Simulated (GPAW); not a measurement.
Two runs on In2O3 (R-3c).

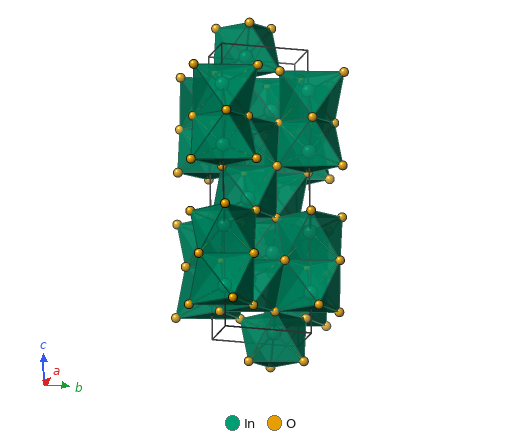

The structure (indium teal, oxygen orange). Some periodic images of atoms are drawn too.

```xyz
10
Lattice="2.7435 1.5840 4.8367 -2.7435 1.5840 4.8367 0.0000 -3.1679 4.8367" Properties=species:S:1:pos:R:3 pbc="T T T"
In    0.0000    0.0000    5.1846
In    0.0000    0.0000    2.0704
In    0.0000    0.0000    9.3254
In    0.0000    0.0000   12.4396
O    -1.1084    1.5840    8.4642
O    -0.8176   -1.7519    8.4642
O     1.9259    0.1679    8.4642
O     1.1084   -1.5840    6.0458
O     0.8176    1.7519    6.0458
O    -1.9259   -0.1679    6.0458
```

The cell and positions come from the Crystallography Open Database and are kept as given unless a step says otherwise. This is not the form that In2O3 usually takes at ambient conditions.

The first (GPAW, one-shot HSE06 on LDA, PAW, 4×4×4 mesh, static) moved the gap on the mesh from 1.19 eV to 2.88 eV.

What gap does the second give (GPAW, G0W0 on LDA, PAW, 4×4×4 mesh, 197 bands, screening to 78 eV, Godby-Needs plasmon pole)?

2.44 eV, that is −0.44 eV from the first. The hybrid holds a fixed share of exchange, while G0W0 computes the screening of this system.

These stock PAW sets were not made for GW.

In the G0W0 run levels were corrected at 2 k points alone, so a gap called «on the mesh» is the least over those, and an edge elsewhere would be missed.

Wall times in the study that this comes from, which may hold more runs than are used here (GPAW, In2O3, 10 atoms, cutoff 600 eV), all on 8 MPI ranks of Arm Neoverse V2, shared host:

| run | level | k-mesh | bands | screening cutoff | frequencies | wall time |
| --- | --- | --- | --- | --- | --- | --- |
| SCF | LDA | 6×6×6 | – | – | – | 64 s |
| states at fixed density | LDA | 4×4×4 | 434 | – | – | 2.6 min |
| G0W0 | LDA | 4×4×4 | 197 | 78 eV | plasmon pole | 7.4 min |
| hybrid levels | HSE06 on LDA | 4×4×4 | – | – | – | 7.6 s |

Each time is that of one step. Some steps read the files of earlier runs, which need not all be listed here.

[Paths, hosts, dates, memory and timing lines, banners, echoed tables and standing remarks are left out of the program output.]

[Logs are printed without paths, hosts, clocks, repeated set-up lines and the standing remarks that a program may print on its own settings, such as how far it seeks lower states.]

[Runs of the session that timed out or met a known fault of the program may be left out.]

[Hosts, paths, dates, database ids (printed as entryN), source tags and the programs' standing remarks are cut or masked in the printed files.]
